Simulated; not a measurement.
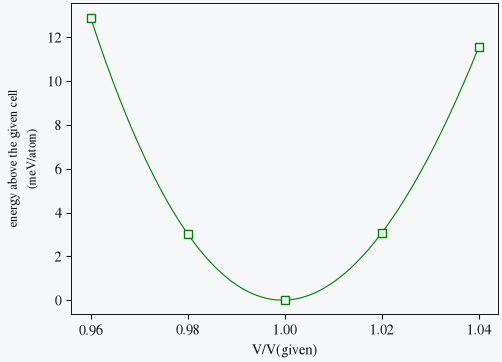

How it was computed, with an electronic-structure code: plane-wave density functional theory, PAW datasets, Gaussian smearing 0.05 eV: equation of state, the given zero-pressure cell scaled in volume with shape and atoms relaxed. Level: PBE with D3(BJ), collinear spin. The state reached is without moments.

exact exchange fraction 0; fraction rule fixed; exchange screening 0 1/Å; wave cutoff 420 eV; k mesh 8×8×8.

Cell as given: a = 3.466 Å, b = 3.466 Å, c = 3.466 Å, α = 90.00°, β = 90.00°, γ = 90.00°; 4 atoms.

**Figure.** Energy above the given cell against V/V(given) for SiNi₃, space group Pm-3m (No. 221).

V(given) is 10.41 Å³/atom.

The energy above the given cell is 12.90 meV/atom at V/V(given) 0.96 and 11.56 meV/atom at 1.04; the lowest computed point is at V/V(given) 1.00 (0.00 meV/atom), and no other minimum shows. The bulk modulus is 235 GPa. The bulk modulus pressure slope is 4.77. The gap on the k mesh is 0 eV.

Note: in some of the runs the starting moments died away.

One of the inputs:
```
crystal:
  lattice:
    - [3.4659315664, 0.0, 0.0]
    - [0.0, 3.4659315664, 0.0]
    - [0.0, 0.0, 3.4659315664]
  atoms:
    - { symbol: Si, position: [0.0, 0.0, 0.0] }
    - { symbol: Ni, position: [0.0, 0.5, 0.5], spin: 0.05 }
    - { symbol: Ni, position: [0.5, 0.0, 0.5], spin: 0.05 }
    - { symbol: Ni, position: [0.5, 0.5, 0.0], spin: -0.05 }
basis:
  ecutwfc: 420
  ecutrho_ratio: 4
kpoints:
  mp_grid: { grid: [8, 8, 8] }
hamiltonian:
  xc: pbe
  dispersion: d3bj
scf:
  occupations: { method: gaussian, width: 0.05 }
output:
  forces: true
  stress: true
  eigenvalues: true
  populations: true
magnetization:
  spin_polarized: true
relax:
  f_tol: 0.01
  max_steps: 40
  cell: { stress_tol: 0.1, fix: [volume] }
```

Run as:
```bash
dft run input.yaml --threads 4 --pin off --max-ram 8192MiB --backend cpu --events-out ev --progress --plain --runs-dir out
```

Time and hardware: 5 of the runs behind this (inputs of 4 atoms) took 16 to 17 s of wall time each (median 16 s), on 4 threads of Arm Neoverse N1. The hosts were shared with other jobs. The program was a development build.
